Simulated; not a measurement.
# BiSb (model structure): what the settings do to the optical spectrum, part 2 of 2

Aim: to see which settings the spectrum of BiSb (model structure) depends on, and what each costs. The cell was made here by substitution or stacking, whether or not such a phase is known.

DFT, PBE, plane-wave PAW, default files, scalar-relativistic, independent-particle optical response without local fields.

So far. Step 4 (Functional PBEsol): The static polarisability goes from 7.32 to 7.52 Å, the least direct gap goes from 0.978 to 0.949 eV, the onset goes from 0.978 to 0.949 eV and the strongest peak goes from 3.18 to 3.16 eV, at about the same cost. Step 5 (Coarser mesh, 6×6×1): The static polarisability stays at 7.32 Å, the least direct gap stays at 0.978 eV, the onset stays at 0.978 eV and the strongest peak stays at 3.18 eV, in 35 % of the base run's time.

### Step 7. Spin-orbit coupling

Spin-orbit coupling splits p, d and f bands, most on heavy atoms, and doubles the states to solve for.

This step: DFT, PBE, plane-wave PAW, default files, with spin-orbit coupling, independent-particle optical response without local fields.

Contents of input.yaml:

```yaml
crystal:
  lattice:
    - [4.2434945339, 2.7e-09, 0.0]
    - [2.1217472646, 3.6749740685, 0.0]
    - [0.0, 0.0, 26.8661285731]
  atoms:
    - { symbol: Bi, position: [0.0, 0.0, 0.2924935331] }
    - { symbol: Sb, position: [0.6666666667, 0.6666666667, 0.3548726485] }
  periodic: [true, true, false]
kpoints:
  mp_grid: { grid: [7, 7, 1] }
scf:
  occupations: { method: fixed }
hamiltonian:
  xc: pbe
  pseudopotentials: { kind: paw_fr }
magnetization:
  noncollinear: true
  spin_orbit: true
output:
  optics:
    e_range: [0, 10]
    de: 0.05
    sigma: 0.15
    nscf_kmesh: { grid: [15, 15, 1] }
    bands: { spectra_wanted_up_to: 10 }
```

Run with:

```sh
> dft run input.yaml --threads 4 --pin off --max-ram 8192MiB --backend cpu --events-out ev --progress --plain --runs-dir out
```

Numbers of over 12 decimals in the logs are rounded to 6 here.

Log:

```text
[...]
Crystal: 2 atoms, lattice volume = 418.970 Å³
Basis set: ecut = 420 eV, 8159 PW (Γ)
Bands: 38, of which v1, the nominal top of the filled ones, is band 30 counted from 1 (29 counted from 0)
[...]
k-points: 8 of 49 (time reversal used)
[...]
SCF 1 converged in 11 iterations: F = -18925.061267 eV  dr2 = 7.15e-12
[...]
SCF converged after 11 iterations
Magnetization: |M| = 0.0000 μB,  M = (+0.0000, +0.0000, +0.0000) μB
[...]
Free energy (F): -18925.061267 eV
[...]
Fermi energy:    -4.009746 eV
[...]
(head of the table of spectra)
# eps_inf(xx yy zz) = 6.258503 6.258503 2.257943
# eps_inf_bands = all
# eps_inf_summed_bands(xx yy zz) = 6.229427 6.229427 2.229318
# eps_inf_completed(xx yy zz) = 6.258503 6.258503 2.257943
# k_sum = mesh_cells
# eps2_relative_error = 0.0006
# eps_inf_relative_error = 0.0038
# f_sum_n_eff(xx yy zz) = 13.850978 13.850978 13.887186 of n_electrons = 30.000000
# f_sum_n_eff_momentum_only(xx yy zz) = 9.232360 9.232360 9.244293
# n_bands = 113
# n_bands_set_by = photon_energy
# valid_up_to_ev = 15.164589
# evaluated_top_ev = 46.550000
# all_electron_strengths = true
# band_completion = completed
# lanczos_steps = 7
# wanted_up_to_ev = 10.000000
# change_inside_cells = 0.0003 (estimated)
```

Wall time 3.6 min (4 threads of Intel Xeon Platinum 8488C (Sapphire Rapids), shared host); peak memory 3.2 GiB; 14 min of CPU time.

Numbers from this step:

| Property | Result |
| --- | --- |
| static polarisability along x | 11.24 Å |
| onset (0.5 % absorbance, or the direct gap if higher) | 0.3777 eV |
| strongest absorbance peak | 3.378 eV |
| peak absorbance | 13.89 % |
| least direct gap on the mesh | 0.3777 eV |
| bands summed | 113 |
| spectra valid up to | 15.16 eV |
| program's estimate of the k-sum error in Im epsilon | 0.06 % |
| electrons in the f-sum | 13.85 |

The absorbance of the free sheet has structure finer than the step of the table below, so its rows give means over 0.5 eV, whole bins alone (the curve runs from 0 to 10 eV). Peaks (eV: height): base run 2.10: 17.2, 3.20: 19.0, 6.55: 5.78; spin-orbit coupling 1.60: 12.3, 2.80: 13.4, 3.40: 13.8, 5.00: 8.23, 6.70: 5.27.

The runs together. The absorbance of the free sheet by photon energy; means over each step:

| photon energy (eV) | base run (%) | spin-orbit coupling (%) |
| --- | --- | --- |
| 0.5 | 0.00283 | 1.28 |
| 1.0 | 1.43 | 2.37 |
| 1.5 | 2.90 | 9.51 |
| 2.0 | 13.0 | 9.10 |
| 2.5 | 13.0 | 12.3 |
| 3.0 | 16.0 | 12.4 |
| 3.5 | 12.8 | 11.9 |
| 4.0 | 11.7 | 7.20 |
| 4.5 | 9.27 | 7.26 |
| 5.0 | 5.49 | 7.92 |
| 5.5 | 3.13 | 5.54 |
| 6.0 | 2.31 | 3.78 |
| 6.5 | 4.76 | 4.71 |
| 7.0 | 4.98 | 4.40 |
| 7.5 | 2.98 | 3.18 |
| 8.0 | 3.18 | 3.15 |
| 8.5 | 3.62 | 3.66 |
| 9.0 | 3.39 | 3.12 |
| 9.5 | 2.19 | 3.17 |

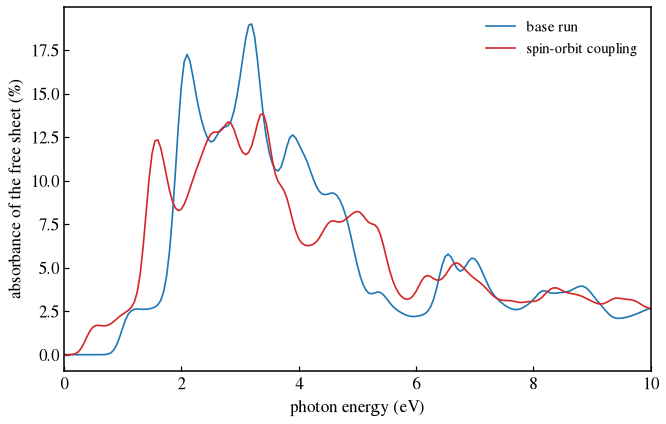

Absorbance of the free sheet, plotted against photon energy.

The static polarisability goes from 7.32 to 11.2 Å, the least direct gap goes from 0.978 to 0.378 eV, the onset goes from 0.978 to 0.378 eV and the strongest peak goes from 3.18 to 3.38 eV, at 6.4 times the base run's time.

### Step 8. Sum at the mesh points, 13×13×1

How good is the plain sum over mesh points?

This step: DFT, PBE, plane-wave PAW, default files, scalar-relativistic, independent-particle optical response without local fields.

input.yaml, the sections that differ from step 7:

```yaml
hamiltonian:
  xc: pbe
  pseudopotentials: { kind: paw }
output:
  optics:
    e_range: [0, 10]
    de: 0.05
    sigma: 0.15
    nscf_kmesh: { grid: [13, 13, 1] }
    kdotp_interpolation: "off"
    bands: { spectra_wanted_up_to: 10 }
# crystal, kpoints, scf: as in step 7
# magnetization: removed
```

Log:

```text
[...]
Crystal: 2 atoms, lattice volume = 418.970 Å³
Basis set: ecut = 420 eV, 8159 PW (Γ)
Bands: 19, of which v1, the nominal top of the filled ones, is band 15 counted from 1 (14 counted from 0)
[...]
k-points: 8 of 49 (time reversal used)
[...]
SCF 1 converged in 11 iterations: F = -18880.825346 eV  dr2 = 6.99e-13
[...]
SCF converged after 11 iterations
Free energy (F): -18880.825346 eV
[...]
Fermi energy:    -4.512148 eV
[...]
(head of the table of spectra)
# eps_inf(xx yy zz) = 4.716721 4.716721 2.325182
# eps_inf_bands = all
# eps_inf_summed_bands(xx yy zz) = 4.687779 4.687779 2.296744
# eps_inf_completed(xx yy zz) = 4.716721 4.716721 2.325182
# k_sum = mesh_points (output.optics.kdotp_interpolation: off)
# eps_inf_relative_error = 0.0925
# f_sum_n_eff(xx yy zz) = 13.910314 13.910314 13.900826 of n_electrons = 30.000000
# f_sum_n_eff_momentum_only(xx yy zz) = 9.329348 9.329348 9.284979
# n_bands = 55
# n_bands_set_by = photon_energy
# valid_up_to_ev = 15.421335
# evaluated_top_ev = 45.150000
# all_electron_strengths = true
# band_completion = completed
# lanczos_steps = 7
# wanted_up_to_ev = 10.000000
```

It took 15 s on 4 threads; peak memory 0.96 GiB; 56 s of CPU time.

Numbers from this step:

```
static polarisability along x : 7.946 Å
least direct gap on the mesh  : 0.9780 eV
bands summed                  : 55
spectra valid up to           : 15.42 eV
electrons in the f-sum        : 13.91
```

The sum runs over mesh points 0.13 Å⁻¹ apart with no interpolation, so peaks are partly noise of the mesh and static values carry its error.

The absorbance of the free sheet has structure finer than the step of the table below, so its rows give means over 1 eV, whole bins alone (the curve runs from 0 to 10 eV). Peaks (eV: height): base run 2.1: 17.2, 3.2: 19.0, 6.5: 5.78; sum at the mesh points, 13×13×1 1.0: 4.56, 2.0: 17.1, 2.6: 16.8, 3.1: 17.5, 4.0: 12.0, 4.6: 12.1, 6.8: 6.51.

The runs together. The absorbance of the free sheet by photon energy; means over each step:

| photon energy (eV) | base run (%) | sum at the mesh points, 13×13×1 (%) |
| --- | --- | --- |
| 1 | 1.37 | 1.38 |
| 2 | 10.6 | 10.6 |
| 3 | 14.8 | 15.3 |
| 4 | 10.9 | 10.8 |
| 5 | 5.90 | 6.20 |
| 6 | 2.88 | 2.84 |
| 7 | 4.66 | 4.62 |
| 8 | 3.15 | 3.13 |
| 9 | 3.17 | 3.22 |

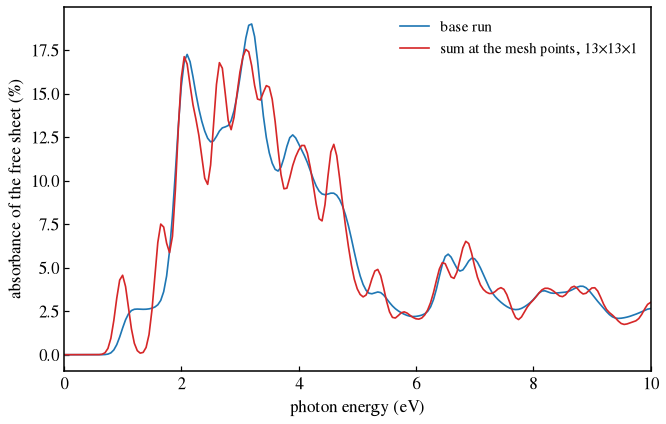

Absorbance of the free sheet, plotted against photon energy.

The static polarisability goes from 7.32 to 7.95 Å and the least direct gap stays at 0.978 eV, in 45 % of the base run's time.

### Step 9. Cost and result

Missteps, static runs and runs along another axis are left out of this table.

Times are for 4 threads of Intel Xeon Platinum 8488C (Sapphire Rapids), shared host. The series side by side:

| no. | run | static polarisability along x (Å) | least direct gap on the mesh (eV) | time | memory (GiB) |
| --- | --- | --- | --- | --- | --- |
| 1 | spectrum | 7.322 | 0.9780 | 33 s | 1.6 |
| 2 | functional PBEsol | 7.520 | 0.9488 | 32 s | 1.6 |
| 3 | coarser mesh, 6×6×1 | 7.323 | 0.9780 | 12 s | 1.0 |
| 4 | spin-orbit coupling | 11.24 | 0.3777 | 3.6 min | 3.2 |
| 5 | sum at the mesh points, 13×13×1 (k not converged) | 7.946 | 0.9780 | 15 s | 0.96 |

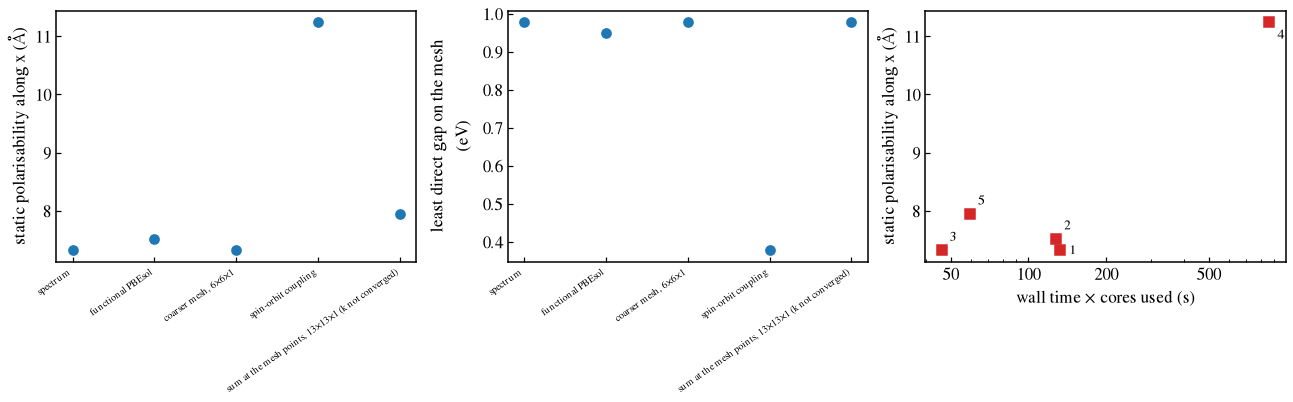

The series as plots; the last panel sets the first result against cost, with the runs numbered as in the table.

### Step 10. Results

| Quantity | Value |
| --- | --- |
| static polarisability along x | 7.32 Å |
| onset (0.5 % absorbance, or the direct gap if higher) | 0.978 eV |
| strongest absorbance peak | 3.18 eV |
| peak absorbance | 19.1 % |

What this shows: The static polarisability, missteps apart, moves most in “spin-orbit coupling” (+54 %), “sum at the mesh points, 13×13×1” (+9 %) and “functional PBEsol” (+3 %). It changes by under 1 % in “coarser mesh, 6×6×1”. Lines 0.15 eV wide carry a tail of absorption under the direct gap, past the threshold already at 0.89 eV. Across the runs of step 9 the static polarisability along x runs from 7.32 Å (spectrum) to 11.2 Å (spin-orbit coupling), while the wall time spans a factor of 19. Excitons and phonon-assisted transitions are missing, and so are local fields; PBE gaps are as a rule too small, which pulls the onset down and the polarisability up, while the missing spin-orbit coupling works the other way with such heavy atoms. In the base run ε includes the program's bounded estimate of what the bands above those summed add. Spin-orbit coupling is left out of the base run although heavy atoms are present. In the base run the cell is 26.9 Å high, and the in-plane polarisability is (ε − 1) times that height over 4π; a run in another cell uses its own height.

[Logs are printed without paths, hosts, clocks, repeated set-up lines and the standing remarks that a program may print on its own settings, such as how far it seeks lower states.]

[Hosts, paths, dates, database ids (printed as entryN), source tags and the programs' standing remarks are cut or masked in the printed files.]
